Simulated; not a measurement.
# Run report: Ba2YCu4O8, geometry relaxation (part 1 of 2)

- system: Ba2YCu4O8 (Cmmm, 15 atoms in the cell)
- method: DFT, PBE, plane-wave PAW, default files, scalar-relativistic, frozen cores, no spin polarisation

The structure derives from a Materials Project entry. It belongs to a series of runs on one base structure; here: ions relaxed at fixed cell.

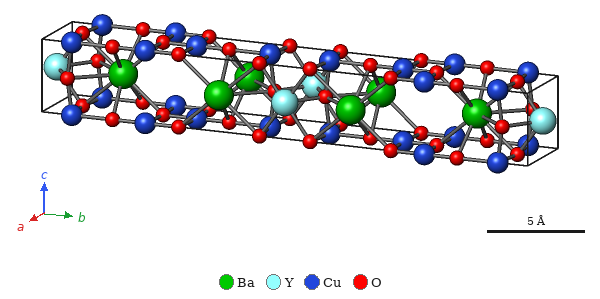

*The structure as given in the input (ball-and-stick view of the cell 2 times as large as that of the calculation, set on its symmetry axes, seen slightly off an axis).*

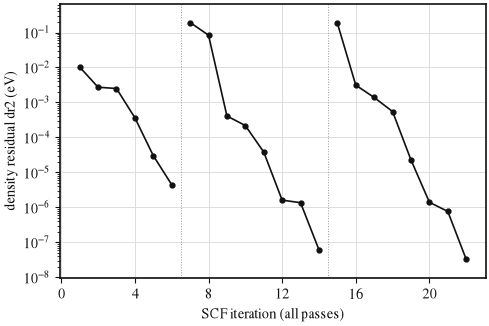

*Convergence of the self-consistent field: density residual dr2 against the SCF iteration. The dotted lines part the SCF passes of the relaxation: geometry steps, rejected trials and re-solves on a re-selected basis.*

The passes take 6, 8 and 8 iterations.

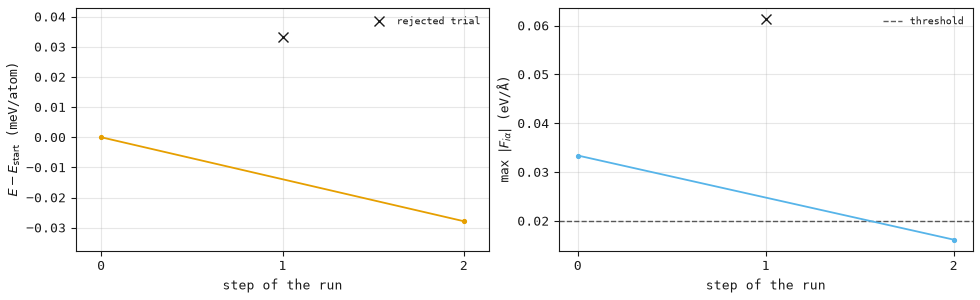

*Progress of the relaxation, step by step (the first geometry is step 0 here and step 1 in the log).*

The largest moves, 0.005 Å, are those of O10, O11, O12 and O13. Largest moves by element: O 0.005 Å, Cu 0.003 Å, Ba 0.002 Å. Y stays in place. The lattice vectors keep their values. Distances before and after: Ba1–O11 3.012 → 3.018 Å, Cu4–O8 2.306 → 2.311 Å. The space group stays Cmmm (No. 65). Over 2 geometry steps the energy falls by next to nothing (0.0 meV per atom). Largest force component: 0.033 eV/Å at the start, 0.016 eV/Å at the end. The line search rejected the trial step at point 1 (counted from 0) and went back. (Atoms are counted from 1 in the order of the input.)

The input that produced these results follows, with the program's output.

Input file:
```yaml
crystal:
  lattice:
    - [1.949802, -13.751889, 0.0]
    - [1.949802, 13.751889, 0.0]
    - [0.0, 0.0, 3.889922]
  atoms:
    - { symbol: Ba, position: [0.36427, 0.63573, 0.5] }
    - { symbol: Ba, position: [0.63573, 0.36427, 0.5] }
    - { symbol: "Y", position: [0.5, 0.5, 0.5] }
    - { symbol: Cu, position: [0.06155, 0.93845, 0.0] }
    - { symbol: Cu, position: [0.93845, 0.06155, 0.0] }
    - { symbol: Cu, position: [0.212652, 0.787348, 0.0] }
    - { symbol: Cu, position: [0.787348, 0.212652, 0.0] }
    - { symbol: O, position: [0.145409, 0.854591, 0.0] }
    - { symbol: O, position: [0.854591, 0.145409, 0.0] }
    - { symbol: O, position: [0.552094, 0.447906, 0.0] }
    - { symbol: O, position: [0.447906, 0.552094, 0.0] }
    - { symbol: O, position: [0.052278, 0.947722, 0.5] }
    - { symbol: O, position: [0.947722, 0.052278, 0.5] }
    - { symbol: O, position: [0.718481, 0.281519, 0.0] }
    - { symbol: O, position: [0.281519, 0.718481, 0.0] }
kpoints:
  mp_grid: { grid: [12, 12, 12] }
scf:
  occupations: { method: fermi_dirac, width: 0.05 }
hamiltonian:
  xc: pbe
  pseudopotentials: { kind: paw, frozen_core: stored }
output:
  forces: true
  stress: true
  populations: true
  efg: { quadrupole_moments_barn: { Ba: 0.236, Cu: -0.22, O: -0.02558 } }
relax:
  f_tol: 0.02
  max_steps: 60
```

Command:
```bash
dft run input.yaml --threads 4 --pin off --max-ram 8192MiB --backend cpu --events-out ev --progress --plain --runs-dir out
```

The program's output:
```
Warning: output.stress: scf.convergence.dr2_threshold = 1e-7 eV (the SCF's general default) is looser than the 1.5e-9 eV advised for a printed stress (1e-10 eV for each atom of the cell: 15). What an SCF threshold leaves in a stress goes as its square root, and in the free energy as the threshold itself, and one threshold admits the most on a small cell: of the crystals measured, under no hybrid functional and no lock of the moments, on runs that ended without the residual-converged pass, on stresses that held no estimate of that error, the worst erred by over 100 MPa in a component at 1e-7 eV an atom and by under 5 at 1e-10. Every solve of this run answers to scf.convergence.dr2_threshold, and the tensor of one is reported: a single SCF on the reported geometry and on this run's grids (its basis.xc_grid and basis.ecutrho_ratio typed), with scf.convergence.dr2_threshold at 1.5e-9 eV or tighter, prints it and tightens no other solve. Else set scf.convergence.dr2_threshold to 1.5e-9 eV or tighter. The threshold is an SCF's pass mark: one that does not reach it within its budget of iterations ends unconverged, or closes short of it on a stop that the run arms, and scf.convergence.dr2_threshold's page says what that costs each kind of run
basis.fft_grid_basis auto: the FFT boxes are laid along the combinations [[1, 1, 0], [0, 1, 0], [0, 0, 1]] of the cell's own vectors, 3.900, 13.889 and 3.890 Å long. The dense box has 27×96×27 points. Along the cell's own vectors, as sized, it would have 96×96×27, 3.56 times as many. Of the 8 symmetry operations that the crystal satisfies within crystal.symmetry.tolerance (time reversal apart; of a slab, those that keep its plane) the dense box along the cell's own vectors carries 8, and the one as laid loses 4 of those. basis.fft_grid_basis: typed keeps the cell's own vectors: state it where this run's energies or levels are differenced outside the engine with another run's, or held beside a run that keeps those vectors.
Y, Ba: output.efg is read without spin–orbit coupling, which moves field gradients at and beside such atoms by some per cent and up to a factor of two; PAW files take it under magnetization.noncollinear and magnetization.spin_orbit
Engine: dft, x86_64-unknown-linux-gnu
Pseudopotentials: kind: paw
Pseudopotential: Ba, paw, valence charge 10, recommended cutoff 420 eV (normal), Ba.paw
Pseudopotential: Y, paw, valence charge 11, recommended cutoff 420 eV (normal), Y.paw
Pseudopotential: Cu, paw, valence charge 19, recommended cutoff 420 eV (normal), Cu.paw
Pseudopotential: O, paw, valence charge 6, recommended cutoff 420 eV (normal), O.paw
Functional definition: PBE
  parameter kappa = 0.804
  parameter beta = 0.06672455060314922
  exchange = pbe_x(kappa = kappa, mu = beta*pi^2/3)
  correlation = pbe_c(beta = beta)
Crystal: 15 atoms, lattice volume = 208.605 Å³
Basis set: ecut = 420 eV, 4099 PW (Γ), FFT grids on a1+a2, a2, a3, exchange–correlation on 54×192×54 points (8 copies of the dense FFT grid, shifted against one another)
Bands: 93, of which v1, the nominal top of the filled ones, is band 78 counted from 1 (77 counted from 0)
Symmetry: 8 space group operations
Space group: Cmmm (ITA 65), of the structure as read, at distance tolerance 5.9e-5 Å
k-points: 301 of 1728
Non-local potential: Ba, projectors of the file, l = 0: 3, l = 1: 2, l = 2: 2, l = 3: 2
Non-local potential: Y, projectors of the file, l = 0: 3, l = 1: 2, l = 2: 2, l = 3: 1
Non-local potential: Cu, projectors of the file, l = 0: 3, l = 1: 2, l = 2: 3, l = 3: 1
Non-local potential: O, projectors of the file, l = 0: 2, l = 1: 2, l = 2: 1
PAW form: soft (Blöchl's): semilocal exchange-correlation on the pseudo side does not see the compensation charge
PAW one-centre angular grid: Ba, 194 points (default); XC on 64 Gauss nodes
PAW one-centre angular grid: Y, 590 points (default); XC on 64 Gauss nodes
PAW one-centre angular grid: Cu, 590 points (default); XC on 64 Gauss nodes
PAW one-centre angular grid: O, 110 points (default); XC on 64 Gauss nodes
Initial density: superposition of atomic densities (neutral atoms: chi_scale 0, normalization atom), corrected by the library's trained network
Initial wavefunctions: pseudopotential atomic-orbital guess
Functional: x = pbe(κ = 0.804, μ = 0.2195149727645171), c = pbe(β = 0.06672455060314922)
SCF iter   1: F=—  HF=-46793.224356 eV  |F-HF|=—  |Δ(HF+E_count)|=         —  Δρ=2.60e-3  dr2=1.03e-2  ethr=1.77e-3  ⟨swp⟩=5.3  Hψ=115248  notcnv=0  defer=998
preconditioner: auto → LDOS  [metal: Δε(μ)=0.013 eV  Ē_g=12.115 eV  σ=0.050 eV  W_gap=0.06  n_scr=68 (ndim 8)  ℏωp=28.3 eV  f_vac=0.059  D(μ)=3.49/eV (n_scr^D=16)  β→1.0]
SCF iter   2: F=—  HF=-46793.226738 eV  |F-HF|=—  |Δ(HF+E_count)|=   2.38e-3  Δρ=1.37e-3  dr2=2.73e-3  ethr=6.65e-6  ⟨swp⟩=2.5  Hψ=57528  notcnv=0  defer=2334
SCF iter   3: F=—  HF=-46793.226727 eV  |F-HF|=—  |Δ(HF+E_count)|=   1.19e-5  Δρ=1.25e-3  dr2=2.51e-3  ethr=1.76e-6  ⟨swp⟩=2.1  Hψ=49526  notcnv=0  defer=2334
SCF iter   4: F=—  HF=-46793.226292 eV  |F-HF|=—  |Δ(HF+E_count)|=   4.35e-4  Δρ=4.23e-4  dr2=3.66e-4  ethr=1.62e-6  ⟨swp⟩=2.0  Hψ=41621  notcnv=0  defer=2334
SCF iter   5: F=—  HF=-46793.226246 eV  |F-HF|=—  |Δ(HF+E_count)|=   4.62e-5  Δρ=1.39e-4  dr2=3.03e-5  ethr=2.36e-7  ⟨swp⟩=2.0  Hψ=45516  notcnv=0  defer=2334
SCF iter   6: F=-46793.226240 eV  HF=-46793.226244 eV  |F-HF|=3.48e-6  |Δ(HF+E_count)|=   1.72e-6  Δρ=4.92e-5  dr2=4.48e-6  ethr=6.45e-9  ⟨swp⟩=5.8  Hψ=103411  notcnv=0
SCF 1 converged in 6 iterations: F = -46793.226240 eV  dr2 = 4.48e-6
  greatest PAW one-centre occupation: 1.000 electrons in one spin orbital (limit 2), on the Cu atom at site 4 (counted from 0), in its partial waves of l = 0
relax step   1: F+E_penalty+E_count = -46793.22624046 eV  Δ(F+E_penalty+E_count) = +0.000e0 eV  max|allowed force component| = 3.339e-2 eV/Å  Δτ_max = 0.0000 Å  (6 SCF iters, dr2 threshold 1.00e-5 eV, accepted)
Initial density: handed on by an earlier stage of this run
Initial wavefunctions: those handed on with the density
iter 1 solved again at ethr=1.24e-4 eV; its pass at ethr=3.10e-3 eV (dr2=1.92e-1 eV) is discarded
SCF iter   1: F=—  HF=-46793.235422 eV  |F-HF|=—  |Δ(HF+E_count)|=         —  Δρ=5.22e-3  dr2=1.93e-1  ethr=1.24e-4  ⟨swp⟩=1.1  Hψ=71483  notcnv=0  defer=2448
preconditioner: auto → LDOS  [metal: Δε(μ)=0.036 eV  Ē_g=12.108 eV  σ=0.050 eV  W_gap=0.17  n_scr=68 (ndim 8)  ℏωp=28.3 eV  f_vac=0.058  D(μ)=2.99/eV (n_scr^D=6)  β→1.0]
SCF iter   2: F=—  HF=-46793.229133 eV  |F-HF|=—  |Δ(HF+E_count)|=   6.29e-3  Δρ=3.27e-3  dr2=8.40e-2  ethr=1.24e-4  ⟨swp⟩=2.3  Hψ=42097  notcnv=0  defer=2448
SCF iter   3: F=—  HF=-46793.225487 eV  |F-HF|=—  |Δ(HF+E_count)|=   3.65e-3  Δρ=3.15e-4  dr2=4.12e-4  ethr=5.42e-5  ⟨swp⟩=2.0  Hψ=33740  notcnv=0  defer=2448
SCF iter   4: F=—  HF=-46793.225553 eV  |F-HF|=—  |Δ(HF+E_count)|=   6.56e-5  Δρ=3.43e-4  dr2=2.19e-4  ethr=2.66e-7  ⟨swp⟩=2.0  Hψ=49155  notcnv=0  defer=2448
SCF iter   5: F=—  HF=-46793.225538 eV  |F-HF|=—  |Δ(HF+E_count)|=   1.45e-5  Δρ=1.20e-4  dr2=3.84e-5  ethr=1.41e-7  ⟨swp⟩=2.0  Hψ=36340  notcnv=0  defer=2448
SCF iter   6: F=—  HF=-46793.225741 eV  |F-HF|=—  |Δ(HF+E_count)|=   2.03e-4  Δρ=3.02e-5  dr2=1.62e-6  ethr=2.48e-8  ⟨swp⟩=2.2  Hψ=42089  notcnv=0  defer=2448
SCF iter   7: F=—  HF=-46793.225741 eV  |F-HF|=—  |Δ(HF+E_count)|=   2.07e-7  Δρ=2.55e-5  dr2=1.37e-6  ethr=1.04e-9  ⟨swp⟩=2.0  Hψ=47226  notcnv=0  defer=2448
SCF iter   8: F=-46793.225741 eV  HF=-46793.225741 eV  |F-HF|=3.98e-8  |Δ(HF+E_count)|=   8.14e-8  Δρ=6.77e-6  dr2=6.17e-8  ethr=6.45e-11  ⟨swp⟩=4.6  Hψ=112811  notcnv=0
SCF 2 converged in 8 iterations: F = -46793.225741 eV  dr2 = 6.17e-8
relax step   2: F+E_penalty+E_count = -46793.22574106 eV  Δ(F+E_penalty+E_count) = +4.994e-4 eV  max|allowed force component| = 6.144e-2 eV/Å  Δτ_max = 0.0152 Å  (8 SCF iters, rejected (line search))
SCF iter   1: F=—  HF=-46793.233755 eV  |F-HF|=—  |Δ(HF+E_count)|=         —  Δρ=5.21e-3  dr2=1.85e-1  ethr=6.70e-4  ⟨swp⟩=3.7  Hψ=38225  notcnv=0  defer=2388
preconditioner: auto → LDOS  [metal: Δε(μ)=0.002 eV  Ē_g=12.106 eV  σ=0.050 eV  W_gap=0.01  n_scr=68 (ndim 8)  ℏωp=28.3 eV  f_vac=0.060  D(μ)=4.01/eV (n_scr^D=26)  β→1.0]
SCF iter   2: F=—  HF=-46793.225890 eV  |F-HF|=—  |Δ(HF+E_count)|=   7.86e-3  Δρ=1.16e-3  dr2=3.13e-3  ethr=1.19e-4  ⟨swp⟩=2.1  Hψ=33627  notcnv=0  defer=2445
SCF iter   3: F=—  HF=-46793.226777 eV  |F-HF|=—  |Δ(HF+E_count)|=   8.87e-4  Δρ=7.29e-4  dr2=1.39e-3  ethr=2.02e-6  ⟨swp⟩=2.0  Hψ=45057  notcnv=0  defer=2445
SCF iter   4: F=—  HF=-46793.226462 eV  |F-HF|=—  |Δ(HF+E_count)|=   3.15e-4  Δρ=4.34e-4  dr2=5.51e-4  ethr=8.96e-7  ⟨swp⟩=2.0  Hψ=48468  notcnv=0  defer=2445
SCF iter   5: F=—  HF=-46793.226448 eV  |F-HF|=—  |Δ(HF+E_count)|=   1.40e-5  Δρ=9.94e-5  dr2=2.28e-5  ethr=3.55e-7  ⟨swp⟩=1.5  Hψ=27333  notcnv=0  defer=2445
SCF iter   6: F=—  HF=-46793.226656 eV  |F-HF|=—  |Δ(HF+E_count)|=   2.08e-4  Δρ=3.15e-5  dr2=1.41e-6  ethr=1.47e-8  ⟨swp⟩=2.1  Hψ=47670  notcnv=0  defer=2445
SCF iter   7: F=—  HF=-46793.226658 eV  |F-HF|=—  |Δ(HF+E_count)|=   1.31e-6  Δρ=2.08e-5  dr2=7.70e-7  ethr=9.09e-10  ⟨swp⟩=2.1  Hψ=45593  notcnv=0  defer=2445
SCF iter   8: F=-46793.226658 eV  HF=-46793.226658 eV  |F-HF|=5.46e-9  |Δ(HF+E_count)|=   8.83e-8  Δρ=4.83e-6  dr2=3.29e-8  ethr=6.45e-11  ⟨swp⟩=4.5  Hψ=114826  notcnv=0
SCF 3 converged in 8 iterations: F = -46793.226658 eV  dr2 = 3.29e-8
relax step   3: F+E_penalty+E_count = -46793.22665771 eV  Δ(F+E_penalty+E_count) = -4.173e-4 eV  max|allowed force component| = 1.616e-2 eV/Å  Δτ_max = 0.0047 Å  (8 SCF iters, accepted)
NSCF: frozen V_eff on 301 k-points
the band table was solved once a step of the walk had ended and its energy, with any forces and stress, was formed, with the checks that follow a solve (128093 applications of the Hamiltonian). They found nothing against the state; the energy, forces and stress were not computed again (output.eigenvalues in the input reference)
SCF converged after 8 iterations
Free energy (F): -46793.226658 eV
Harris-Foulkes:  -46793.226658 eV  (|F-HF|=5.46e-9)
Internal energy: -46793.196676 eV  (E = F + TS)
E sigma→0 (E₀):  -46793.211667 eV
Entropy (-TS):   -0.029981 eV (-1.999 meV/atom)
Fermi energy:    9.833188 eV
--- Per-component energies (eV) ---
  E_band       = -2005.233628
  E_kinetic    = 3227.416261
  E_local      = -26976.906815  (includes V_loc(G=0)·N_el)
  E_nonlocal   = 2097.657099
  E_hartree    = 11758.253138
  E_xc         = -1458.886772
  E_vxc        = -1686.877519  (∫ρ·V_xc dr)
  E_paw        = -21174.310556  (= ΣΔE_a)
  E_vpaw       = -2183.043724  (= ΣTr[D̂ρ^β])
  E_aug_tail   = 0.020896  (compensation charges beyond the density's cutoff)
  E_ewald      = -14266.439927
  E_smearing   = -0.029981  (= −TS)
  E_closure    = -0.000000  (closes the sum)
  Σ components = -46793.226658   (vs F -46793.226658, Δ=0.00e0)
```

Run time: the run behind this (15 atoms in its input) took 11 min on 4 threads of AMD EPYC (Zen 3), with a peak memory of 4.3 GiB. The host was shared, so the time is rough. The program was a development build.
